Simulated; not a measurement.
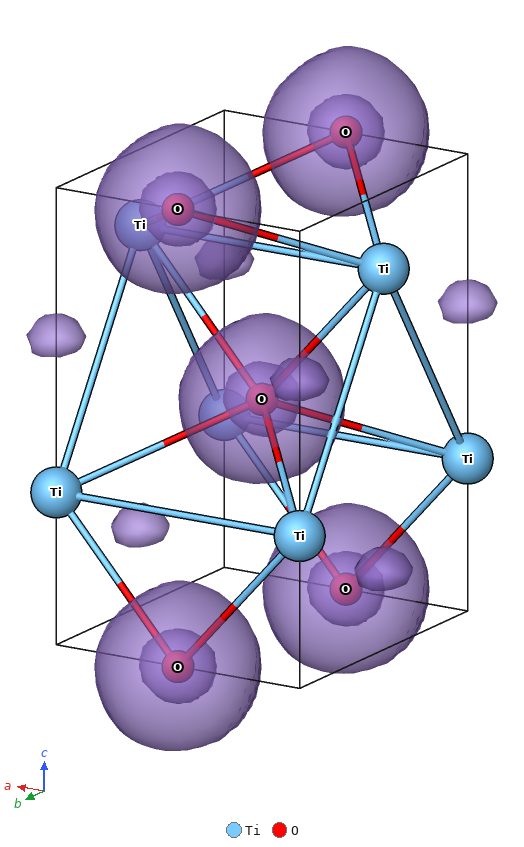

Figure. TiO. Isosurface of the ELF at 0.7 (purple), seen at an oblique angle. Only the valence region is drawn (cores and ρ < 0.01 e/Å³ removed). Sticks mark near contacts.

Space group Amm2; changed on purpose from its base cell (normal strain along x +0.1100, normal strain along y -0.0367); computed pressure about −11 GPa in this cell; computed without spin polarisation.

Method: DFT PBE, scalar-relativistic, plane waves, PAW.

Core electrons are frozen (PAW), and the valence fields are smoothed inside the atomic spheres.

### What do the ELF domains correspond to?

At this value the surface marks out two regions wrapped around O (the valence shell of each) and two pockets between the atoms, centred on no nucleus (multi-centre or interstitial), counted in one cell of 4 atoms. Any copies at cell faces, edges or corners count once. Profiles from the grid: Ti–O (2.11 Å): the ELF peaks at about 0.80 in the valence shell of O, 0.6 Å from its nucleus, and is about 0.15 at the midpoint; no shared electron pair shows on this line. Ti–Ti (2.83 Å): the ELF is about 0.25 at the midpoint; no shared electron pair shows on this line.

### Metal or insulator at this level of theory?

It is gapless in this calculation (a metal or semimetal); semilocal functionals without U, or without the true magnetic order, often close the gap of such compounds.

Run time: the PBE single point behind this (2 atoms in its input) needed 17 s (wall time) on one thread of Intel Xeon 6975P-C (Granite Rapids), with a peak memory of 0.68 GiB. Command: `dft run input.yaml --threads 1 --pin off --max-ram 2048MiB --backend cpu --events-out ev --progress --plain --runs-dir out`. The host was shared, and the program was a development build.
